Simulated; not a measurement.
# How many bands does the GW gap of Sr2TaGaO6 (I4/m) need?

Wanted: a G0W0 gap for Sr2TaGaO6 (I4/m) that is converged in bands and cutoff, or an estimate of the limit.

Program: an electronic-structure code. Level of theory: G0W0 on r2SCAN, plane waves, PAW; PAW set soft_1. Results are calculated unless marked as measured.

**1. The structure**

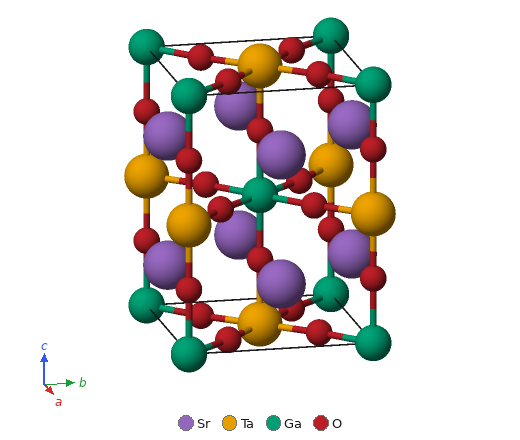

Start, viewed slightly off an axis; strontium purple, tantalum orange, gallium teal, oxygen red. This picture shows the conventional cell, with its axes. Some periodic images of atoms are drawn too.

Structure file:

```cif
data_structure
_symmetry_space_group_name_H-M 'P 1'
_symmetry_Int_Tables_number 1
_cell_length_a 5.5790
_cell_length_b 5.5790
_cell_length_c 5.5790
_cell_angle_alpha 120.042
_cell_angle_beta 120.042
_cell_angle_gamma 89.927
_cell_volume 122.71
loop_
_atom_site_label
_atom_site_type_symbol
_atom_site_fract_x
_atom_site_fract_y
_atom_site_fract_z
_atom_site_occupancy
Sr1 Sr 0.75000 0.25000 0.50000 1
Sr2 Sr 0.25000 0.75000 0.50000 1
Ta3 Ta 0.50000 0.50000 0.00000 1
Ga4 Ga 0.00000 0.00000 0.00000 1
O5 O 0.24990 0.24990 0.00000 1
O6 O 0.75010 0.75010 0.00000 1
O7 O 0.23270 0.26710 0.49980 1
O8 O 0.26710 0.76730 0.03440 1
O9 O 0.76730 0.73290 0.50020 1
O10 O 0.73290 0.23270 0.96560 1
```

The cell and positions come from the Crystallography Open Database and are kept as given unless a step says otherwise. Spin-orbit coupling is left out unless a step names it.

**2. 92 empty bands, screening to 48 eV**

G0W0 replaces the xc potential by the self-energy, built once from these orbitals. Only a window of levels is corrected, while the sums run over the empty bands that the input names. This step takes PAW set soft_1 files.

input.yaml reads:

```yaml
crystal:
  lattice:
    - [-2.787695, 2.787695, 3.94745]
    - [2.787695, -2.787695, 3.94745]
    - [2.787695, 2.787695, -3.94745]
  atoms:
    - { symbol: Sr, position: [0.75, 0.25, 0.5] }
    - { symbol: Sr, position: [0.25, 0.75, 0.5] }
    - { symbol: Ta, position: [0.5, 0.5, 0.0] }
    - { symbol: Ga, position: [0.0, 0.0, 0.0] }
    - { symbol: O, position: [0.2499, 0.2499, 0.0] }
    - { symbol: O, position: [0.7501, 0.7501, 0.0] }
    - { symbol: O, position: [0.2327, 0.2671, 0.4998] }
    - { symbol: O, position: [0.2671, 0.7673, 0.0344] }
    - { symbol: O, position: [0.7673, 0.7329, 0.5002] }
    - { symbol: O, position: [0.7329, 0.2327, 0.9656] }
kpoints:
  mp_grid: { grid: [4, 4, 4] }
hamiltonian:
  xc: r2scan
  pseudopotentials: { kind: paw, paw: { folder: soft_1 } }
scf:
  occupations: { method: fixed }
gw:
  n_empty_bands: 92
  ecut_chi: 48
  qp_bands: [v3, c3]
  qp_kpoints: band_edges
  screening: { model: contour_deformation }
```

Launch:

```
dft run input.yaml --threads 2 --pin off --max-ram 92160MiB --backend cuda --events-out ev --progress --plain --runs-dir out --devices 1 --max-vram 13GiB
```

Numbers of over 12 decimals in the logs are rounded to 6 here.

Log:

```text
GPUs: using 1 of 1 available (devices: 1).
Engine: dft, x86_64-unknown-linux-gnu
Pseudopotentials: kind: paw
Pseudopotential: Sr, paw, valence charge 10, recommended cutoff 500 eV (meta_gga), soft_1/Sr.paw
Pseudopotential: Ta, paw, valence charge 13, recommended cutoff 500 eV (meta_gga), soft_1/Ta.paw
Pseudopotential: Ga, paw, valence charge 13, recommended cutoff 500 eV (meta_gga), soft_1/Ga.paw
Pseudopotential: O, paw, valence charge 6, recommended cutoff 500 eV (meta_gga), soft_1/O.paw
Functional definition: r2SCAN
  parameter k0 = 0.174
  parameter k1 = 0.065
  parameter a1 = 4.9479
  exchange = r2scan_x(k0 = k0, k1 = k1, a1 = a1)
  correlation = r2scan_c
device memory: the entry about to start is reckoned to put 2.5 GiB on a device that reports 56.3 GiB free (of which the cap on the GPU budget leaves the run 13.0 GiB)
GPU FFT provider: cuFFT
GPU libraries: cuBLAS 13.8.2, cuFFT 12.4.0, cuSOLVER 12.3.4
Crystal: 10 atoms, lattice volume = 122.706 Å³
Basis set: ecut = 500 eV, 3119 PW (Γ), exchange–correlation on 180×180×180 points (64 copies of the dense FFT grid, shifted against one another)
Bands: 51, of which v1, the nominal top of the filled ones, is band 41 counted from 1 (40 counted from 0)
Symmetry: 8 space group operations
Space group: I4/m (ITA 87), of the structure as read, at distance tolerance 5.0e-5 Å
k-points: 14 of 64
Non-local potential: Sr, projectors of the file, l = 0: 3, l = 1: 2, l = 2: 2
Non-local potential: Ta, projectors of the file, l = 0: 3, l = 1: 2, l = 2: 2, l = 3: 1
Non-local potential: Ga, projectors of the file, l = 0: 2, l = 1: 2, l = 2: 3, l = 3: 1
Non-local potential: O, projectors of the file, l = 0: 2, l = 1: 2, l = 2: 1
PAW form: soft (Blöchl's): semilocal exchange-correlation on the pseudo side does not see the compensation charge
PAW frozen core: Sr, regenerated for the run's functional (the file was generated under x = pbe(κ = 0.804, μ = 0.219515), c = pbe(β = 0.066725))
PAW frozen core: Ta, regenerated for the run's functional (the file was generated under x = pbe(κ = 0.804, μ = 0.219515), c = pbe(β = 0.066725))
PAW frozen core: Ga, regenerated for the run's functional (the file was generated under x = pbe(κ = 0.804, μ = 0.219515), c = pbe(β = 0.066725))
PAW frozen core: O, regenerated for the run's functional (the file was generated under x = pbe(κ = 0.804, μ = 0.219515), c = pbe(β = 0.066725))
PAW one-centre angular grid: Sr, 302 points (default); XC on 160 Gauss nodes
PAW one-centre angular grid: Ta, 590 points (default); XC on 160 Gauss nodes
PAW one-centre angular grid: Ga, 590 points (default); XC on 160 Gauss nodes
PAW one-centre angular grid: O, 302 points (default); XC on 160 Gauss nodes
Initial density: superposition of atomic densities (chi_scale 0.1, normalization cell, long waves kept (reshape's long-wave potential 0.00 eV rms))
Initial wavefunctions: pseudopotential atomic-orbital guess
GPU buffer pool allocated for 91125 grid points (all kernels)
GPU transforms: local potential and band sums: pruned to the plane-wave sphere, on 45×45×45
Functional: x = r2scan, c = r2scan; τ floored in thin density (d = 2e-4 eV/Å³)
SCF iter   1: F=—  HF=-24271.971265 eV  |F-HF|=—  |Δ(HF+E_count)|=         —  Δρ=7.09e-2  dr2=3.99e0  dr2_τ=5.44e-1  ethr=3.10e-3  ⟨swp⟩=5.6  Hψ=2735  notcnv=0  defer=98
preconditioner: auto → Resta (q_TF=auto, 2.551 Å⁻¹)  ε∞=4.1  [insulator: Δε(μ)=4.658 eV  Ē_g=16.021 eV  n_scr=26 (ndim 8)  ℏωp=28.0 eV  f_vac=0.000  ε∞_Penn≈4.1]
SCF iter   2: F=—  HF=-24272.202661 eV  |F-HF|=—  |Δ(HF+E_count)|=   2.31e-1  Δρ=3.85e-2  dr2=1.32e0  dr2_τ=5.28e-2  ethr=3.10e-3  ⟨swp⟩=2.9  Hψ=1241  notcnv=0  defer=101
SCF iter   3: F=—  HF=-24272.200449 eV  |F-HF|=—  |Δ(HF+E_count)|=   2.21e-3  Δρ=7.84e-3  dr2=4.35e-2  dr2_τ=4.74e-3  ethr=1.61e-3  ⟨swp⟩=3.3  Hψ=1270  notcnv=0  defer=104
SCF iter   4: F=—  HF=-24272.168432 eV  |F-HF|=—  |Δ(HF+E_count)|=   3.20e-2  Δρ=3.55e-3  dr2=9.32e-3  dr2_τ=1.04e-3  ethr=5.30e-5  ⟨swp⟩=2.6  Hψ=1316  notcnv=0  defer=109
SCF iter   5: F=—  HF=-24272.170384 eV  |F-HF|=—  |Δ(HF+E_count)|=   1.95e-3  Δρ=8.82e-4  dr2=5.84e-4  dr2_τ=1.21e-4  ethr=1.14e-5  ⟨swp⟩=2.0  Hψ=1200  notcnv=0  defer=111
SCF iter   6: F=—  HF=-24272.170598 eV  |F-HF|=—  |Δ(HF+E_count)|=   2.14e-4  Δρ=3.03e-4  dr2=9.44e-5  dr2_τ=1.15e-5  ethr=7.12e-7  ⟨swp⟩=2.0  Hψ=1124  notcnv=0  defer=110
SCF iter   7: F=—  HF=-24272.170616 eV  |F-HF|=—  |Δ(HF+E_count)|=   1.81e-5  Δρ=9.42e-5  dr2=9.04e-6  dr2_τ=1.66e-6  ethr=1.15e-7  ⟨swp⟩=2.0  Hψ=1162  notcnv=0  defer=103
SCF iter   8: F=—  HF=-24272.170616 eV  |F-HF|=—  |Δ(HF+E_count)|=   3.95e-7  Δρ=2.03e-5  dr2=2.34e-7  dr2_τ=9.95e-8  ethr=1.10e-8  ⟨swp⟩=2.2  Hψ=1150  notcnv=0  defer=102
SCF iter   9: F=-24272.170616 eV  HF=-24272.170616 eV  |F-HF|=6.30e-9  |Δ(HF+E_count)|=   2.08e-7  Δρ=6.26e-6  dr2=3.13e-8  dr2_τ=5.28e-9  ethr=1.22e-10  ⟨swp⟩=15.7  Hψ=3806  notcnv=0
SCF 1 converged in 9 iterations: F = -24272.170616 eV  dr2 = 3.13e-8
  greatest PAW one-centre occupation: 1.000 electrons in one spin orbital (limit 2), on the Ta atom at site 2 (counted from 0), in its partial waves of l = 0
device memory: the entry about to start is reckoned to put 2.9 GiB (of the 3.0 GiB reckoned in all, the device holds 0.1 GiB already) on a device that reports 47.5 GiB free (of which the cap on the GPU budget leaves the run 13.0 GiB)
NSCF: frozen V_eff on 14 k-points
the band table was solved once the SCF had ended and its energy, with any forces and stress, was formed, with the checks that follow a solve (3035 applications of the Hamiltonian). They found nothing against the state; the energy, forces and stress were not computed again (output.eigenvalues in the input reference)
device memory: the entry about to start is reckoned to put 1.7 GiB on a device that reports 44.9 GiB free (of which the cap on the GPU budget leaves the run 13.0 GiB)
NSCF: frozen V_eff on 14 k-points
G₀W₀ screening: q 1/14
[... further progress lines ...]
device memory: the entry about to start is reckoned to put 0.8 GiB on a device that reports 45.0 GiB free (of which the cap on the GPU budget leaves the run 13.0 GiB)
NSCF: frozen V_eff on 1 k-points
device memory: the entry about to start is reckoned to put 0.8 GiB on a device that reports 44.9 GiB free (of which the cap on the GPU budget leaves the run 13.0 GiB)
NSCF: frozen V_eff on 1 k-points
SCF converged after 9 iterations
Free energy (F): -24272.170616 eV
Harris-Foulkes:  -24272.170616 eV  (|F-HF|=6.30e-9)
Internal energy: -24272.170616 eV  (E = F + TS)
E sigma→0 (E₀):  -24272.170616 eV
Fermi energy:    9.653866 eV
--- Per-component energies (eV) ---
  E_band       = -299.514451
  E_kinetic    = 1994.203248
  E_local      = -5132.373009  (includes V_loc(G=0)·N_el)
  E_nonlocal   = 683.925208
  E_hartree    = 2132.146303
  E_xc         = -1122.668240
  E_vxc        = -1276.009748  (∫ρ·V_xc dr)
  E_paw        = -16765.291095  (= ΣΔE_a)
  E_vpaw       = -906.401558  (= ΣTr[D̂ρ^β])
  E_aug_tail   = 0.001812  (compensation charges beyond the density's cutoff)
  E_vtau       = 72.852756  (kinetic-family band-sum trace: ∫τ·v_τ [+ j·A + Jᵃ·Aᵃ] dr)
  E_ewald      = -6060.221522
  E_core_change = -1.893322  (= ΣΔE_core)
  E_smearing   = -0.000000  (= −TS)
  E_closure    = 0.000000  (closes the sum)
  Σ components = -24272.170616   (vs F -24272.170616, Δ=0.00e0)
--- Band table (eV; the first three rows and the last of 14) ---
  k-point 0: bands = [... 37 lower, 9.0755, 9.5762, 9.6539, 9.6539, 14.2228, 14.2228, 14.2507, 15.6782, ... 6 higher]
  k-point 1: bands = [... 37 lower, 8.7698, 9.1022, 9.1144, 9.6252, 14.3020, 14.7875, 14.8027, 16.4690, ... 6 higher]
  k-point 2: bands = [... 37 lower, 8.2142, 8.6903, 8.6937, 9.5917, 14.3948, 15.0896, 15.3724, 15.8450, ... 6 higher]
  k-point 13: bands = [... 37 lower, 8.1344, 8.7274, 8.7274, 9.5658, 14.4073, 15.3806, 15.3806, 15.5896, ... 6 higher]
--- G₀W₀: contour deformation, 5 samples at zero and on the imaginary axis and 1 off it, 64 q-points, 92 empty bands' worth ---
  eigenvalues of the whole cell's RPA ε∞ on this k-mesh (on a slab, of 1 + 4πα/V) = 3.9187, 3.9187, 3.9328; static W/v taken at q = 0 is 0.254880
  bands read: the sum over 133 bands ends inside a degenerate multiplet in 1 slot, whose members it reads at an even weight; the widest, k=9: bands 133 to 134 (counted from 1) at 1/2 each
  gw.qp_kpoints: band_edges: 14 of 14 stored k-points solved, in 1 pass; an edge of the gap read off the rows below is read off those points alone
    ik  band        ε_KS         Σx   Σc(E_QP)       V_xc       Z   E_QP_lin       E_QP  E_QP is
     0    39      9.5762   -26.0455     4.7719   -21.2210  0.7822     9.5235     9.5236  root
     0    40      9.6539   -26.2062     4.7887   -21.3844  0.7823     9.6208     9.6208  root
     0    41      9.6539   -26.2062     4.7887   -21.3844  0.7823     9.6208     9.6208  root
     0    42     14.2228   -13.2300    -3.9120   -18.6440  0.8239    15.7452    15.7248  root
     0    43     14.2228   -13.2300    -3.9120   -18.6440  0.8239    15.7452    15.7248  root
     0    44     14.2507   -13.2719    -3.9241   -18.7023  0.8235    15.7775    15.7568  root
     1    39      9.1022   -25.7918     4.7792   -20.9034  0.7806     8.9930     8.9932  root
     1    40      9.1144   -25.8297     4.7789   -20.9406  0.7807     9.0041     9.0043  root
     1    41      9.6252   -26.1452     4.7866   -21.3184  0.7821     9.5849     9.5850  root
     1    42     14.3020   -13.2684    -4.0331   -18.8169  0.8227    15.8390    15.8174  root
     1    43     14.7875   -14.4139    -3.9267   -19.9868  0.8139    16.4612    16.4336  root
     1    44     14.8027   -14.4040    -3.9325   -19.9850  0.8138    16.4789    16.4511  root
     2    39      8.6903   -25.8404     4.7484   -20.9895  0.7806     8.5876     8.5878  root
     2    40      8.6937   -25.8313     4.7428   -20.9863  0.7807     8.5914     8.5916  root
     2    41      9.5917   -26.0711     4.7816   -21.2409  0.7820     9.5430     9.5430  root
     2    42     14.3948   -13.3928    -4.1570   -19.0860  0.8208    15.9541    15.9310  root
     2    43     15.0896   -14.8707    -3.9308   -20.5334  0.8177    16.8515    16.8214  root
     2    44     15.3724   -15.4384    -4.0831   -21.3012  0.8032    17.1896    17.1521  root
     3    39      9.2668   -25.7845     4.7660   -20.9206  0.7810     9.1689     9.1690  root
     3    40      9.2986   -25.8077     4.7710   -20.9450  0.7811     9.2069     9.2070  root
     3    41      9.4537   -26.0142     4.8029   -21.1435  0.7810     9.3858     9.3859  root
     3    42     14.4406   -13.5909    -3.9763   -19.1138  0.8205    16.0099    15.9871  root
     3    43     14.4867   -13.5265    -3.9442   -19.0264  0.8203    16.0655    16.0425  root
     3    44     14.5201   -13.5644    -3.9407   -19.0701  0.8198    16.1085    16.0850  root
[...]
12    43     14.8296   -14.1797    -4.0726   -19.8897  0.8139    16.4950    16.4669  root
    12    44     15.3758   -15.4584    -4.0815   -21.3206  0.8031    17.1941    17.1565  root
    13    39      8.7274   -25.8438     4.7447   -20.9986  0.7807     8.6267     8.6269  root
    13    40      8.7274   -25.8438     4.7447   -20.9986  0.7807     8.6267     8.6269  root
    13    41      9.5658   -26.0656     4.7736   -21.2391  0.7820     9.5128     9.5129  root
    13    42     14.4073   -13.4338    -4.1590   -19.1319  0.8205    15.9698    15.9464  root
    13    43     15.3806   -15.4790    -4.0836   -21.3446  0.8029    17.2003    17.1626  root
    13    44     15.3806   -15.4790    -4.0836   -21.3446  0.8029    17.2003    17.1626  root
```

The job ended after 26 s (1 × NVIDIA H100 80GB HBM3 (shared by 6 runs) with 2 threads of AMD EPYC 7R13 (Zen 3), shared host; peak memory 1.5 GiB).

This step gave:

| Property | Result |
| --- | --- |
| bands summed | 133 |
| RPA ε∞ on this mesh (eigenvalues) | 3.919, 3.919, 3.933 |
| plane waves in the screening matrix | 89 |
| q-points in the mesh | 64 |
| G0W0 gap on the mesh | 6.104 eV |
| k of the valence top | 0, 0, 0 |
| k of the conduction bottom | 0, 0, 0 |
| starting gap on the mesh | 4.569 eV |
| Z at the valence top | 0.7823 |
| Z at the conduction bottom | 0.8239 |
| least direct G0W0 gap on the computed points | 6.104 eV |

The gap on the mesh goes from 4.57 eV to 6.10 eV, a correction of +1.54 eV. Between the two edge states, bare exchange in place of the xc potential would open the gap by 10.24 eV, and correlation takes back 8.70 eV.

**3. 262 empty bands, screening to 96 eV**

Bands and screening cutoff are moved together, since each hides the error of the other.

Edit input.yaml of step 2 so:

```diff
@@ -24,4 +24,4 @@
 gw:
-  n_empty_bands: 92
-  ecut_chi: 48
+  n_empty_bands: 262
+  ecut_chi: 96
   qp_bands: [v3, c3]
```

Log:

```text
GPUs: using 1 of 1 available (devices: 1).
[...]
GPU FFT provider: cuFFT
GPU libraries: cuBLAS 13.8.2, cuFFT 12.4.0, cuSOLVER 12.3.4
Crystal: 10 atoms, lattice volume = 122.706 Å³
Basis set: ecut = 500 eV, 3119 PW (Γ), exchange–correlation on 180×180×180 points (64 copies of the dense FFT grid, shifted against one another)
Bands: 51, of which v1, the nominal top of the filled ones, is band 41 counted from 1 (40 counted from 0)
Symmetry: 8 space group operations
[...]
k-points: 14 of 64
[...]
GPU buffer pool allocated for 91125 grid points (all kernels)
[...]
SCF iter   1: F=—  HF=-24271.971265 eV  |F-HF|=—  |Δ(HF+E_count)|=         —  Δρ=7.09e-2  dr2=3.99e0  dr2_τ=5.44e-1  ethr=3.10e-3  ⟨swp⟩=5.6  Hψ=2735  notcnv=0  defer=98
[...]
SCF iter   9: F=-24272.170616 eV  HF=-24272.170616 eV  |F-HF|=6.30e-9  |Δ(HF+E_count)|=   2.08e-7  Δρ=6.26e-6  dr2=3.13e-8  dr2_τ=5.28e-9  ethr=1.22e-10  ⟨swp⟩=15.7  Hψ=3806  notcnv=0
SCF 1 converged in 9 iterations: F = -24272.170616 eV  dr2 = 3.13e-8
[...]
NSCF: frozen V_eff on 14 k-points
[...]
G₀W₀ screening: q 1/14
[... further progress lines ...]
[...]
SCF converged after 9 iterations
Free energy (F): -24272.170616 eV
[...]
Internal energy: -24272.170616 eV  (E = F + TS)
E sigma→0 (E₀):  -24272.170616 eV
Fermi energy:    9.653866 eV
[...]
--- Band table (eV; the first three rows and the last of 14) ---
  k-point 0: bands = [... 37 lower, 9.0755, 9.5762, 9.6539, 9.6539, 14.2228, 14.2228, 14.2507, 15.6782, ... 6 higher]
  k-point 1: bands = [... 37 lower, 8.7698, 9.1022, 9.1144, 9.6252, 14.3020, 14.7875, 14.8027, 16.4690, ... 6 higher]
  k-point 2: bands = [... 37 lower, 8.2142, 8.6903, 8.6937, 9.5917, 14.3948, 15.0896, 15.3724, 15.8450, ... 6 higher]
  k-point 13: bands = [... 37 lower, 8.1344, 8.7274, 8.7274, 9.5658, 14.4073, 15.3806, 15.3806, 15.5896, ... 6 higher]
[...]
0    39      9.5762   -26.0455     4.5673   -21.2210  0.7738     9.3182     9.3189  root
     0    40      9.6539   -26.2062     4.5826   -21.3844  0.7738     9.4140     9.4146  root
     0    41      9.6539   -26.2062     4.5826   -21.3844  0.7738     9.4140     9.4146  root
     0    42     14.2228   -13.2300    -4.2781   -18.6440  0.8182    15.3699    15.3586  root
     0    43     14.2228   -13.2300    -4.2781   -18.6440  0.8182    15.3699    15.3586  root
     0    44     14.2507   -13.2719    -4.2914   -18.7023  0.8177    15.4010    15.3895  root
     1    39      9.1022   -25.7918     4.5747   -20.9034  0.7731     8.7874     8.7886  root
     1    40      9.1144   -25.8297     4.5757   -20.9406  0.7731     8.7999     8.8010  root
[...]
13    41      9.5658   -26.0656     4.5680   -21.2391  0.7737     9.3066     9.3073  root
    13    42     14.4073   -13.4338    -4.5405   -19.1319  0.8149    15.5778    15.5650  root
    13    43     15.3806   -15.4790    -4.4608   -21.3446  0.7953    16.8078    16.7853  root
    13    44     15.3806   -15.4790    -4.4608   -21.3446  0.7953    16.8078    16.7853  root
```

It took 27 s on 1 × NVIDIA H100 80GB HBM3 (shared by 6 runs) with 2 threads; peak memory 1.7 GiB.

This step gave:

```
bands summed                                 : 303
RPA ε∞ on this mesh (eigenvalues)            : 3.909, 3.909, 3.923
plane waves in the screening matrix          : 259
q-points in the mesh                         : 64
G0W0 gap on the mesh                         : 5.944 eV
k of the valence top                         : 0, 0, 0
k of the conduction bottom                   : 0, 0, 0
starting gap on the mesh                     : 4.569 eV
Z at the valence top                         : 0.7738
Z at the conduction bottom                   : 0.8182
least direct G0W0 gap on the computed points : 5.944 eV
```

Against the run with 4×4×4 mesh, 92 empty bands, screening to 48 eV, PAW set soft_1 files, the gap moves by −0.16 eV.

**4. 563 empty bands, screening to 160 eV**

Edit input.yaml of step 3 so:

```diff
@@ -24,4 +24,4 @@
 gw:
-  n_empty_bands: 262
-  ecut_chi: 96
+  n_empty_bands: 563
+  ecut_chi: 160.0
   qp_bands: [v3, c3]
```

Log:

```text
GPUs: using 1 of 1 available (devices: 1).
[...]
GPU FFT provider: cuFFT
GPU libraries: cuBLAS 13.8.2, cuFFT 12.4.0, cuSOLVER 12.3.4
Crystal: 10 atoms, lattice volume = 122.706 Å³
Basis set: ecut = 500 eV, 3119 PW (Γ), exchange–correlation on 180×180×180 points (64 copies of the dense FFT grid, shifted against one another)
Bands: 51, of which v1, the nominal top of the filled ones, is band 41 counted from 1 (40 counted from 0)
[...]
1    40      9.1144   -25.8297     4.3409   -20.9406  0.7690     8.5627     8.5663  root
[...]
13    41      9.5658   -26.0656     4.3245   -21.2391  0.7694     9.0609     9.0637  root
    13    42     14.4073   -13.4338    -4.7362   -19.1319  0.8128    15.3779    15.3692  root
    13    43     15.3806   -15.4790    -4.7001   -21.3446  0.7923    16.5613    16.5461  root
    13    44     15.3806   -15.4790    -4.7001   -21.3446  0.7923    16.5613    16.5461  root
[key lines of the parts left out:]
SCF converged after 9 iterations
Free energy (F): -24272.170616 eV
Fermi energy:    9.653866 eV
```

Elapsed: 97 s, on 1 × NVIDIA H100 80GB HBM3 (shared by 6 runs) with 2 threads; peak memory 2.5 GiB; 2.6 min of CPU time.

Numbers from this step:

* bands summed: 604
* RPA ε∞ on this mesh (eigenvalues): 3.882, 3.882, 3.895
* plane waves in the screening matrix: 537
* G0W0 gap on the mesh: 5.995 eV
* k of the valence top: 0, 0, 0
* k of the conduction bottom: 0, 0, 0
* starting gap on the mesh: 4.569 eV
* least direct G0W0 gap on the computed points: 5.995 eV

Against the run with 4×4×4 mesh, 262 empty bands, screening to 96 eV, PAW set soft_1 files, the gap moves by +0.05 eV.

(Continued in part 2 of 2.)

[Paths, hosts, dates, memory and timing lines, banners, echoed tables and standing remarks are left out of the program output.]

[Logs are printed without paths, hosts, clocks, repeated set-up lines and the standing remarks that a program may print on its own settings, such as how far it seeks lower states.]

[Runs of the session that timed out or met a known fault of the program may be left out.]

[Cells called generated may have been cut or substituted from an entry of the Crystallography Open Database or the Materials Project.]

[Hosts, paths, dates, database ids (printed as entryN), source tags and the programs' standing remarks are cut or masked in the printed files.]
